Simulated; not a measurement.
# Angle-resolved view of bilayer T-NiO2, part 4 of 4

Wanted: the bands by layer, the work function or ionisation potential, and valence spectra of bilayer T-NiO2.

DFT, LDA+U, plane-wave PAW, default files, scalar-relativistic.

So far, gap on the k-mesh (eV): step 2 (the crystal that the slab is cut from) 1.35.

### 5. Core levels by total-energy differences

System of this step: NiO2. The cell holds 24 atoms: 16 O and 8 Ni. Cell: a = 5.598 Å, b = 5.598 Å, c = 21.521 Å, α = 90.0°, β = 90.0°, γ = 120.0°. It derives from NiO2. How the cell was made: sheets cut from a layered crystal; 2 sheets. Regions: L1, 4 atoms (4 O); L2, 4 atoms (4 Ni); L3, 4 atoms (4 O); mid, 4 atoms (4 O); rest, 8 atoms (4 Ni and 4 O). Vacuum lies along c.

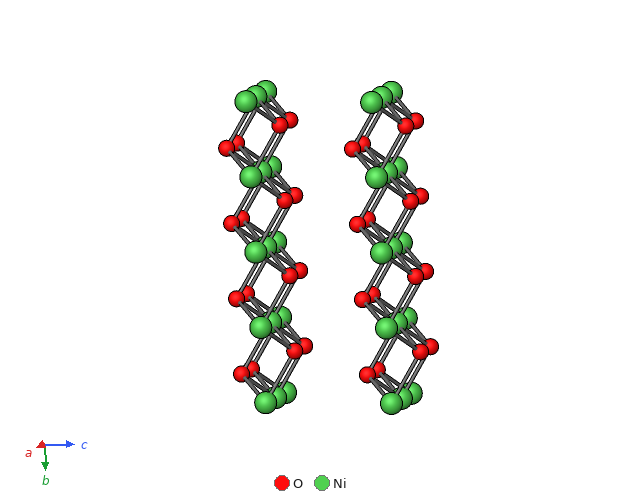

The cell of this step (oxygen red, nickel green). 1×2×1 cells are drawn. Some periodic images of atoms are drawn too.

Core levels are what XPS measures. Each chosen atom gets a core hole in a self-consistent pass of its own, in a cell repeated 2×2×1 to part the hole from its images.

input.yaml reads:

```yaml
crystal:
  lattice:
    - [5.5975637303, 6.0e-10, 0.0]
    - [-2.7987818656, 4.8476323895, 0.0]
    - [0.0, 0.0, 21.5213617013]
  atoms:
    - { symbol: O, position: [0.3333333333, 0.1666666667, 0.6337876934] }
    - { symbol: O, position: [0.3333333333, 0.6666666667, 0.6337876934] }
    - { symbol: O, position: [0.8333333333, 0.1666666667, 0.6337876934] }
    - { symbol: O, position: [0.8333333333, 0.6666666667, 0.6337876934] }
    - { symbol: Ni, position: [0.0, 0.0, 0.5914280881], spin: 1.0 }
    - { symbol: Ni, position: [0.0, 0.5, 0.5914280881], spin: 1.0 }
    - { symbol: Ni, position: [0.5, 0.0, 0.5914280881], spin: 1.0 }
    - { symbol: Ni, position: [0.5, 0.5, 0.5914280881], spin: 1.0 }
    - { symbol: O, position: [0.1666666667, 0.3333333333, 0.5492516498] }
    - { symbol: O, position: [0.1666666667, 0.8333333333, 0.5492516498] }
    - { symbol: O, position: [0.6666666667, 0.3333333333, 0.5492516498] }
    - { symbol: O, position: [0.6666666667, 0.8333333333, 0.5492516498] }
    - { symbol: O, position: [0.3333333333, 0.1666666667, 0.4507483502] }
    - { symbol: O, position: [0.3333333333, 0.6666666667, 0.4507483502] }
    - { symbol: O, position: [0.8333333333, 0.1666666667, 0.4507483502] }
    - { symbol: O, position: [0.8333333333, 0.6666666667, 0.4507483502] }
    - { symbol: Ni, position: [0.0, 0.0, 0.4085719119], spin: 1.0 }
    - { symbol: Ni, position: [0.0, 0.5, 0.4085719119], spin: 1.0 }
    - { symbol: Ni, position: [0.5, 0.0, 0.4085719119], spin: 1.0 }
    - { symbol: Ni, position: [0.5, 0.5, 0.4085719119], spin: 1.0 }
    - { symbol: O, position: [0.1666666667, 0.3333333333, 0.3662123066] }
    - { symbol: O, position: [0.1666666667, 0.8333333333, 0.3662123066] }
    - { symbol: O, position: [0.6666666667, 0.3333333333, 0.3662123066] }
    - { symbol: O, position: [0.6666666667, 0.8333333333, 0.3662123066] }
magnetization:
  spin_polarized: true
kpoints:
  mp_grid: { grid: [6, 6, 1] }
scf:
  occupations: { method: fermi_dirac, width: 0.02 }
  n_extra_bands: 8
hamiltonian:
  xc: lda
  pseudopotentials: { kind: paw }
  hubbard: [{ species: Ni, l: d, u_eff: 6.2 }]
output:
  forces: true
  write_potential: true
  volumetric_format: []
  core_levels: { shells: { Ni: "2p", O: "1s" }, counted_from: conduction_bottom }
```

Command:

```sh
$ dft run input.yaml --threads 4 --pin off --max-ram 12288MiB --backend cpu --events-out ev --progress --plain --runs-dir out
```

Numbers of over 12 decimals in the logs are rounded to 6 here.

What it wrote:

```text
Warning: the band count 128 (scf.n_extra_bands) hosts the net moment |M| = 8.0000 μB (N_el = 240) but caps the reachable moment at 2·n_bands − N_el = 16.0000 μB, below the 149 bands that the automatic rule leaves for it — a moment growing past the seed, or the majority channel's smearing tail, pins there with fewer empty majority states than that count leaves; raise or omit scf.n_extra_bands unless the cap is intended
O: projections on atomic orbitals take those of the free atom [He] 2s2 2p4, of charge +0.00 (hamiltonian.pseudopotentials.projection_atoms); the dataset's partial waves leave at most 1.9e-8 of an orbital's norm unspanned inside its sphere
Ni: projections on atomic orbitals take those of the free atom [Ne] 3s2 3p6 3d8 4s2, of charge +0.00 (hamiltonian.pseudopotentials.projection_atoms); the dataset's partial waves leave at most 1.6e-6 of an orbital's norm unspanned inside its sphere
scf.n_extra_bands = 8 over 120 filled bands (N_el = 240.0): the run solves 128 bands
Engine: dft, aarch64-unknown-linux-gnu
Pseudopotentials: kind: paw
Pseudopotential: O, paw, valence charge 6, recommended cutoff 420 eV (normal), O.paw
Pseudopotential: Ni, paw, valence charge 18, recommended cutoff 420 eV (normal), Ni.paw
Functional definition: SPW92
  exchange = slater_x
  correlation = pw_c
Crystal: 24 atoms, lattice volume = 583.981 Å³
Basis set: ecut = 420 eV, 11495 PW (Γ)
Bands: 128, of which v1, the nominal top of the filled ones, is band 120 counted from 1 (119 counted from 0)
Symmetry: 48 space group operations
Space group: P-3m1 (ITA 164), of the structure as read, at distance tolerance 8.4e-5 Å
Magnetic group: BNS 164.85 (UNI 1315), of the structure as read, at distance tolerance 8.4e-5 Å
k-points: 7 of 36
Non-local potential: O, projectors of the file, l = 0: 2, l = 1: 2, l = 2: 1
Non-local potential: Ni, projectors of the file, l = 0: 3, l = 1: 2, l = 2: 3, l = 3: 1
PAW form: soft (Blöchl's): semilocal exchange-correlation on the pseudo side does not see the compensation charge
PAW frozen core: O, regenerated for the run's functional, and the local potential with it (the file was generated under x = pbe(κ = 0.804, μ = 0.219515), c = pbe(β = 0.066725))
PAW frozen core: Ni, regenerated for the run's functional, and the local potential with it (the file was generated under x = pbe(κ = 0.804, μ = 0.219515), c = pbe(β = 0.066725))
PAW one-centre angular grid: O, 110 points (default); XC on 64 Gauss nodes
PAW one-centre angular grid: Ni, 590 points (default); XC on 64 Gauss nodes
Initial density: superposition of atomic densities (neutral atoms: chi_scale 0, normalization atom)
Starting moments: Σ|m| = 8 μB on 8 of 24 sites
Initial wavefunctions: pseudopotential atomic-orbital guess
[...]
E_ewald      = 128458.319019
  E_core_change = 5.023707  (= ΣΔE_core)
  E_smearing   = -0.000000  (= −TS)
  E_closure    = -0.000000  (closes the sum)
  Σ components = -55021.757980   (vs F -55021.757980, Δ=0.00e0)
--- Forces (eV/Å), atoms counted from 1 ---
  atom   1  O      0.00000000    -0.00000000     0.03632726
  atom   2  O      0.00000000     0.00000000     0.03632726
  atom   3  O      0.00000000     0.00000000     0.03632726
  atom   4  O      0.00000000    -0.00000000     0.03632726
  atom   5  Ni    -0.00000000     0.00000000     0.08066580
  atom   6  Ni    -0.00000000     0.00000000     0.08066580
  atom   7  Ni    -0.00000000     0.00000000     0.08066580
  atom   8  Ni    -0.00000000     0.00000000     0.08066580
[...]
atom  21  O      0.00000000    -0.00000000    -0.03632726
  atom  22  O     -0.00000000     0.00000000    -0.03632726
  atom  23  O      0.00000000     0.00000000    -0.03632726
  atom  24  O     -0.00000000     0.00000000    -0.03632726
  max |Σ_I F_I| component: 1.92e-17 eV/Å
--- Band table (eV; the first three rows and the last of 14) ---
  k-point 0 ↑: bands = [... 116 lower, -2.9698, -2.8706, -2.8706, -2.1882, -0.2535, -0.2535, -0.2535, -0.1886, ... 4 higher]
  k-point 1 ↑: bands = [... 116 lower, -2.8764, -2.8761, -2.8534, -2.0563, -0.4550, -0.3309, -0.3309, -0.1779, ... 4 higher]
  k-point 2 ↑: bands = [... 116 lower, -2.8566, -2.7733, -2.4927, -2.0233, -0.7680, -0.4299, -0.4299, -0.2894, ... 4 higher]
  k-point 6 ↓: bands = [... 116 lower, -2.6378, -2.2760, -2.2760, -2.2760, -0.5728, -0.5728, -0.5728, -0.4217, ... 4 higher]
Occupation matrices written to <dir>
--- Core levels from the conduction bottom, as differences alone (as output.core_levels.counted_from types it; a hole's nearest image at 5.6 Å) ---
  atom         alike  shell      binding/eV   shift/eV difference/eV images/eV   SCF
  O 0              8     1s               –          –             –         –     –
  Ni 4             8     2p               –     +0.000       855.696         –    49
  O 8              8     1s               –     +0.000       523.750         –    54
  the dataset of O with a 1s hole: scattering error 0.001 eV (0.001 eV in the local channel); free atom: scalar-relativistic, large and small components
  the dataset of Ni with a 2p hole: scattering error 0.002 eV; free atom: scalar-relativistic, large and small components
  the two lines of Ni's 2p: 2p1/2 +11.402 eV and 2p3/2 -5.701 eV off its levels, 1 : 2 in strength
  O 0 1s: not solved: the cell with the hole has a total moment of 1.0 μ_B and an absolute one of 3.6, the run without it 0.0 and 0.0, a larger change than a hole causes, so the two cells are in unlike states. Fix: type the starting moments and occupations of the run's own state, unless the hole started from it, as in most collinear magnets
  Ni 4 2p: filled_band_counts_differ_across_k_points
  O 8 1s: filled_band_counts_differ_across_k_points
Error: core levels: 1 of 3 not solved. The first is O 0 1s: the cell with the hole has a total moment of 1.0 μ_B and an absolute one of 3.6, the run without it 0.0 and 0.0, a larger change than a hole causes, so the two cells are in unlike states. Fix: type the starting moments and occupations of the run's own state, unless the hole started from it, as in most collinear magnets
[key lines of the parts left out:]
SCF converged after 22 iterations
Magnetization: 0.0000 μB (120.0000 up, 120.0000 down)
Free energy (F): -55021.757980 eV
Fermi energy:    -1.386619 eV
```

It took 7.9 min on 4 threads of Arm Neoverse V2, shared host; peak memory 2.4 GiB.

The run ended with an error after its SCF loop had closed; no result of it is taken.

The program's message: “Error: core levels: 1 of 3 not solved. The first is O 0 1s: the cell with the hole has a total moment of 1.0 μ_B and an absolute one of 3.6, the run without it 0.0 and 0.0, a larger change than a hole …”

### 6. Outcome

```
ionisation potential          : 8.48 eV
electron affinity (Kohn–Sham) : 7.33 eV
```

The valence top of bilayer T-NiO2 lies 8.48 eV below the vacuum and the lowest empty level 7.33 eV. At 21.2 eV the valence spectrum has its highest listed peaks within 10.8 eV at 1.0 eV (O 2p), 1.6 eV (O 2p), 4.6 eV (O 2p) and 6.8 eV (O 2p). At 1486.7 eV the valence spectrum has its highest listed peaks within 13 eV at 1.7 eV (Ni 3d), 4.3 eV (Ni 3d), 4.7 eV (Ni 3d), 5.7 eV (Ni 3d) and 6.8 eV (Ni 3d), and the deeper O 2s line at 17.0 eV is higher still. The shell named is the one with most of the intensity, cross sections included, not always the one with most states there. In the main run, from 1486.7 eV towards hard X-rays the O 2s share grows by 32 points, as its cross section falls more slowly with photon energy than those of the shells it gains on. The structure comes from a computed Materials Project entry, not from a measurement. The in-plane lattice is the parent's, not this functional's own, and band edges are sensitive to such strain. Where the k-mesh misses a band edge that the path finds, ionisation potential and affinity are moved to the path's edges (step: bands). The affinity uses the Kohn–Sham gap, which is too small, so the true affinity is lower and the true ionisation potential usually higher.

[Logs are printed without paths, hosts, clocks, repeated set-up lines and the standing remarks that a program may print on its own settings, such as how far it seeks lower states.]

[Hosts, paths, dates, database ids (printed as entryN), source tags and the programs' standing remarks are cut or masked in the printed files.]

[Maps of the electrostatic potential energy from the program leave out the sawtooth potential of an applied field or a dipole correction, so their vacuum need not be flat; work functions include it.]
